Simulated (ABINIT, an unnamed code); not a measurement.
# Quasiparticle gap of RbCaH3 (Pm-3m) in ABINIT, part 2 of 2

Wanted: ground state, empty states, screening and self-energy for RbCaH3 (Pm-3m).

ABINIT 10.8.3.22 (patched build); LDA and many-body steps on it, plane waves. Known limits of the many-body steps: not at the basis limit; no spin-orbit coupling; coarse k mesh.

So far. Step 2 (Ground state): The gap is direct, at (0.500, 0.500, 0.000). Step 3 (Empty states on the mesh, 2×2×2 mesh, 179 bands): On this mesh the gap is 2.932 eV.

## (4) Screening, 2×2×2 mesh, 163 bands, screening to 176.9 eV

The RPA dielectric matrix is built and inverted for each q.

This step: RPA screening on LDA, plane waves, norm-conserving pseudopotentials.

File run.abi:

```
acell 3*1.0 Angstrom
rprim 
  4.547000000000 0.000000000000 0.000000000000
  0.000000000000 4.547000000000 0.000000000000
  0.000000000000 0.000000000000 4.547000000000
ntypat 3
znucl 37 20 1
natom 5
typat 1 2 3 3 3
xred 
  0.000000000000 0.000000000000 0.000000000000
  0.500000000000 0.500000000000 0.500000000000
  0.000000000000 0.500000000000 0.500000000000
  0.500000000000 0.000000000000 0.500000000000
  0.500000000000 0.500000000000 0.000000000000
pp_dirpath "pseudos"
pseudos "Rb.upf, Ca.upf, H.upf"
ecut 31
ngkpt 2 2 2
nshiftk 1
shiftk 0 0 0
kptopt 1
chksymbreak 0
istwfk *1
occopt 1
irdwfk 1
optdriver 3
nband 163
ecuteps 6.5
inclvkb 2
awtr 1
symchi 1
indata_prefix "in"
outdata_prefix "out"
tmpdata_prefix "tmp"
```

Command:

```
abinit run.abi > log
```

Numbers of over 12 decimals in the logs are rounded to 6 here.

The log of the run:

```text
.Version 10.8.3.22 of ABINIT. v10.8.2 released Aug 2026.

 Symmetries : space group Pm -3 m (#221); Bravais cP (primitive cubic)
[... echo of the input left out ...]
== DATASET  1 ==================================================================
-   mpi_nproc: 1, omp_nthreads: -1 (-1 if OMP is not activated)

--- !DatasetInfo
iteration_state: {dtset: 1, }
dimensions: {natom: 5, nkpt: 4, mband: 163, nsppol: 1, nspinor: 1, nspden: 1, mpw: 5248, }
cutoff_energies: {ecut:  31.0, pawecutdg:  -1.0, }
electrons: {nelect:   2.20000000E+01, charge:   0.00000000E+00, occopt:   1.00000000E+00, tsmear:   1.00000000E-02, }

 SCREENING: Calculation of the susceptibility and dielectric matrices

 Based on a program developped by R.W. Godby, V. Olevano, G. Onida, and L. Reining.
 Incorporated in ABINIT by V. Olevano, G.-M. Rignanese, and M. Torrent.
.Using double precision arithmetic ; gwpc =  8

[... cell and pseudopotentials left out ...]
--------------------------------------------------------------------------------

 ==== K-mesh for the wavefunctions ====
 Number of points in the irreducible wedge :     4
[... list of points left out ...]
 Together with 48 symmetry operations and time-reversal symmetry
 yields     8 points in the full Brillouin Zone.

 ==== Q-mesh for the screening function ====
 Number of points in the irreducible wedge :     4
[... list of points left out ...]
 Together with 48 symmetry operations and time-reversal symmetry
 yields     8 points in the full Brillouin Zone.

 setmesh: FFT mesh size selected  =    32x   32x   32
          total number of points  =        32768

 vcoul_init : cutoff-mode = AUXILIARY_FUNCTION
 q-points for optical limit:   1
     1)      0.000010    0.000020    0.000030

- screening: taking advantage of time-reversal symmetry
- Maximum band index for partially occupied states nbvw = 11
- Remaining bands to be divided among processors   nbcw = 152
- Number of bands treated by each node ~152

 Number of electrons calculated from density =   22.0000; Expected =   22.0000
 average of density, n =  0.034678
 r_s =    1.9023
 omega_plasma =   17.9631 [eV]

 calculating chi0 at frequencies [eV] :
  1    0.000000E+00    0.000000E+00
  2    0.000000E+00    1.796310E+01

--------------------------------------------------------------------------------
  q-point number  1        q = ( 0.000000, 0.000000, 0.000000) [r.l.u.]
--------------------------------------------------------------------------------
[... chi0 elements left out ...]
 For q-point:  0.000010 0.000020 0.000030
  dielectric constant =   3.8088
  dielectric constant without local fields =   4.2918

  Average fulfillment of the sum rule on Im[epsilon] for q-point    1 :     79.25  [%]
[... wings left out ...]
  q-point number  2        q = ( 0.500000, 0.000000, 0.000000) [r.l.u.]
--------------------------------------------------------------------------------
[... chi0 elements left out ...]
  Average fulfillment of the sum rule on Im[epsilon] for q-point    2 :     82.98  [%]

 [... 2 further q-points ...]
```

This step gave:

* ε∞ with local fields, on this mesh, along the program's q direction: 3.809
* the same without local fields: 4.292
* plasma frequency: 17.96 eV
* plane waves in the screening matrix: 485

Local fields lower ε∞ by 11 %. On a Γ-centred mesh this coarse the value itself is usually too large, while a short band sum pulls it down.

## (5) Self-energy, 2×2×2 mesh, 163 bands, screening to 176.9 eV

The self-energy is evaluated for the states that the input lists, and the levels follow from it, in one-shot runs by the linearised quasiparticle equation.

This step: G0W0 on LDA, plane waves, norm-conserving pseudopotentials.

Edit run.abi of step 4 so:

```diff
@@ -26,8 +26,17 @@
 irdwfk 1
-optdriver 3
+optdriver 4
 nband 163
+gwcalctyp 0
+ecutsigx 31
+symsigma 1
+nkptgw 2
+kptgw 
+  0.5000000000 0.5000000000 0.0000000000
+  0.0000000000 0.0000000000 0.0000000000
+bdgw 
+  10 14
+  10 14
 ecuteps 6.5
-inclvkb 2
-awtr 1
-symchi 1
+irdscr 1
+ppmodel 1
 indata_prefix "in"
```

Command:

```
abinit run.abi > log
```

The log of the run:

```text
.Version 10.8.3.22 of ABINIT. v10.8.2 released Aug 2026.

 Symmetries : space group Pm -3 m (#221); Bravais cP (primitive cubic)
[... echo of the input left out ...]
== DATASET  1 ==================================================================
-   mpi_nproc: 1, omp_nthreads: -1 (-1 if OMP is not activated)

--- !DatasetInfo
iteration_state: {dtset: 1, }
dimensions: {natom: 5, nkpt: 4, mband: 163, nsppol: 1, nspinor: 1, nspden: 1, mpw: 5248, }
cutoff_energies: {ecut:  31.0, pawecutdg:  -1.0, }
electrons: {nelect:   2.20000000E+01, charge:   0.00000000E+00, occopt:   1.00000000E+00, tsmear:   1.00000000E-02, }

 SIGMA: Calculation of the GW corrections

 Based on a program developped by R.W. Godby, V. Olevano, G. Onida, and L. Reining.
 Incorporated in ABINIT by V. Olevano, G.-M. Rignanese, and M. Torrent.
.Using double precision arithmetic ; gwpc =  8

[... cell and pseudopotentials left out ...]
--------------------------------------------------------------------------------

 ==== K-mesh for the wavefunctions ====
 Number of points in the irreducible wedge :     4
[... list of points left out ...]
 Together with 48 symmetry operations and time-reversal symmetry
 yields     8 points in the full Brillouin Zone.

 ==== Q-mesh for screening function ====
 Number of points in the irreducible wedge :     4
[... list of points left out ...]
 Together with 48 symmetry operations and time-reversal symmetry
 yields     8 points in the full Brillouin Zone.

 vcoul_init : cutoff-mode = AUXILIARY_FUNCTION
 q-points for optical limit:   1
     1)      0.000010    0.000020    0.000030
 setmesh: FFT mesh size selected  =    45x   45x   45
          total number of points  =        91125

 Number of electrons calculated from density =   22.0000; Expected =   22.0000
 average of density, n =  0.034678
 r_s =    1.9023
 omega_plasma =   17.9631 [eV]

 === KS Band Gaps ===
  >>>> For spin  1
   Minimum direct gap =   2.9320 [eV], located at k-point      :   0.5000  0.5000  0.0000
   Fundamental gap    =   2.9320 [eV], Top of valence bands at :   0.5000  0.5000  0.0000
                                       Bottom of conduction at :   0.5000  0.5000  0.0000
 SIGMA fundamental parameters:
 PLASMON POLE MODEL  1
 number of plane-waves for SigmaX                 5185
 number of plane-waves for SigmaC and W            485
 number of plane-waves for wavefunctions          5185
 number of bands                                   163
 number of independent spin polarizations            1
 number of spinorial components                      1
 number of k-points in IBZ                           4
 number of q-points in IBZ                           4
 number of symmetry operations                      48
 number of k-points in BZ                            8
 number of q-points in BZ                            8
 number of frequencies for dSigma/dE                 9
 frequency step for dSigma/dE [eV]                0.25
 number of omega for Sigma on real axis              0
 max omega for Sigma on real axis  [eV]           0.00
 zcut for avoiding poles [eV]                     0.10

 EPSILON^-1 parameters (SCR file):
 dimension of the eps^-1 matrix on file            485
 dimension of the eps^-1 matrix used               485
 number of plane-waves for wavefunctions          5185
 number of bands                                   163
 number of q-points in IBZ                           4
 number of frequencies                               2
 number of real frequencies                          1
 number of imag frequencies                          1

 matrix elements of self-energy operator (all in [eV])

 Perturbative Calculation

--- !SelfEnergy_ee
iteration_state: {dtset: 1, }
kpoint     : [   0.500,    0.500,    0.000, ]
spin       : 1
KS_gap     :    2.932
QP_gap     :    5.451
Delta_QP_KS:    2.519
data: !SigmaeeData |
     Band     E0 <VxcDFT>   SigX SigC(E0)      Z dSigC/dE  Sig(E)    E-E0       E
       10  -0.178 -10.559 -14.030   1.782   0.775  -0.290 -11.869  -1.310  -1.487
       11  -0.178 -10.559 -14.030   1.782   0.775  -0.290 -11.869  -1.310  -1.487
       12   2.754  -8.603  -3.729  -3.399   0.820  -0.220  -7.394   1.209   3.964
       13   4.654 -11.039  -4.859  -3.923   0.799  -0.251  -9.235   1.803   6.458
       14   4.654 -11.039  -4.859  -3.923   0.799  -0.251  -9.235   1.803   6.458

--- !SelfEnergy_ee
iteration_state: {dtset: 1, }
kpoint     : [   0.000,    0.000,    0.000, ]
spin       : 1
KS_gap     :    6.262
QP_gap     :    9.549
Delta_QP_KS:    3.287
data: !SigmaeeData |
     Band     E0 <VxcDFT>   SigX SigC(E0)      Z dSigC/dE  Sig(E)    E-E0       E
       10  -0.543 -10.628 -13.684   1.672   0.772  -0.295 -11.696  -1.069  -1.612
       11  -0.543 -10.628 -13.684   1.672   0.772  -0.295 -11.696  -1.069  -1.612
       12   5.719 -13.158  -5.920  -4.379   0.776  -0.289 -10.940   2.218   7.937
       13   5.719 -13.158  -5.920  -4.379   0.776  -0.289 -10.940   2.218   7.937
       14   5.719 -13.158  -5.920  -4.379   0.776  -0.289 -10.940   2.218   7.937

== END DATASET(S) ==============================================================
================================================================================

 -outvars: echo values of variables after computation  --------
           etotal      0.0000000000E+00
            nband         163
             nkpt           4
          spgroup         221
 [... the other variables as echoed above ...]

 Calculation completed.
```

Numbers from this step:

* G0W0 gap on the points computed: 5.451 eV
* starting gap on the mesh: 2.932 eV
* k of the valence top: 0.5, 0.5, 0
* k of the conduction bottom: 0.5, 0.5, 0
* Z at the valence top: 0.775
* Z at the conduction bottom: 0.82
* least direct G0W0 gap on the computed points: 5.451 eV

The gap on the mesh goes from 2.93 eV to 5.45 eV, a correction of +2.52 eV.

Limits: finite bands, cutoff and mesh; no spin-orbit coupling; coarse k mesh. v1 is the top filled band, c1 the lowest empty one. The levels before and after the correction (eV, zero at the valence-band top of each column):

```tsv
	conduction bottom	valence top
Kohn-Sham	2.93	0.00
G0W0	5.45	0.00
```

```tsv
	level	energy (eV)
Kohn-Sham	(0.5 0.5 0) v2-v1	0.000
Kohn-Sham	(0.5 0.5 0) c1	2.932
Kohn-Sham	(0.5 0.5 0) c2-c3	4.832
G0W0	(0.5 0.5 0) v2-v1	0.000
G0W0	(0.5 0.5 0) c1	5.451
G0W0	(0.5 0.5 0) c2-c3	7.945
```

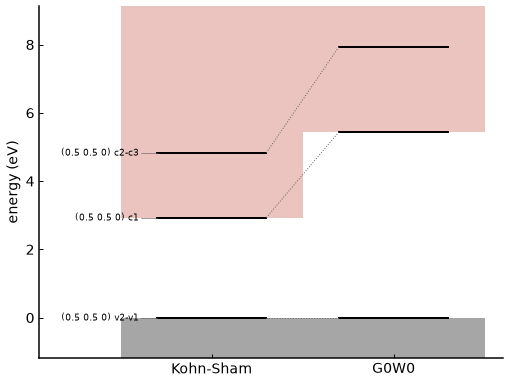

Levels before and after the correction. Shaded: valence and conduction bands.

## (7) Summary of results

```yaml
lda_gap: 2.93 eV, direct
g0w0_gap_on_the_mesh: 5.45 eV
gw_settings: 2×2×2 mesh, 163 bands, screening to 176.9 eV, Godby-Needs plasmon pole
known_limits: not at the basis limit; no spin-orbit coupling; coarse k mesh
```

G0W0 moves the gap on the mesh from 2.93 eV to 5.45 eV (+2.52 eV), with Z of 0.78 and 0.82 at the edges. Local fields lower the RPA ε∞ on this mesh from 4.29 to 3.81; a Γ-centred mesh this coarse tends to raise both, most where the direct gap is narrow, while a short band sum lowers them. Only 2 of the mesh's irreducible points were corrected, so a valley elsewhere could overtake. The dearest step here is «empty states on the mesh». Bands and cutoff are finite, so the gap is not at the basis limit. The miss can reach some tenths of an eV and take either sign; the mesh is an error of its own. In the G0W0 run levels were corrected at 2 k points alone, so a gap called «on the mesh» is the least over those, and an edge elsewhere would be missed. The 2×2×2 mesh is coarse for this cell, which bears on the long-range parts of exchange and screening. This is the ideal cubic cell; many perovskites, halides above all, are cubic only on average, and local tilts or off-centring can widen the gap. The many-body steps are scalar-relativistic: spin-orbit coupling is not in them.

[Paths, hosts, dates, memory and timing lines, banners, echoed tables and standing remarks are left out of the program output.]

[Logs are printed without paths, hosts, clocks, repeated set-up lines and the standing remarks that a program may print on its own settings, such as how far it seeks lower states.]

[Runs of the session that timed out or met a known fault of the program may be left out.]

[Hosts, paths, dates, database ids (printed as entryN), source tags and the programs' standing remarks are cut or masked in the printed files.]

[G0W0 gaps are taken among the corrected bands and points alone; a level outside them can change the order at an edge.]

[Where the unnamed code stands beside ABINIT at settings called matched, ABINIT's density can come from a denser mesh and the files from another edition; pairs whose starting gaps differed by over 0.03 eV were left out, so agreement reads better than it is.]
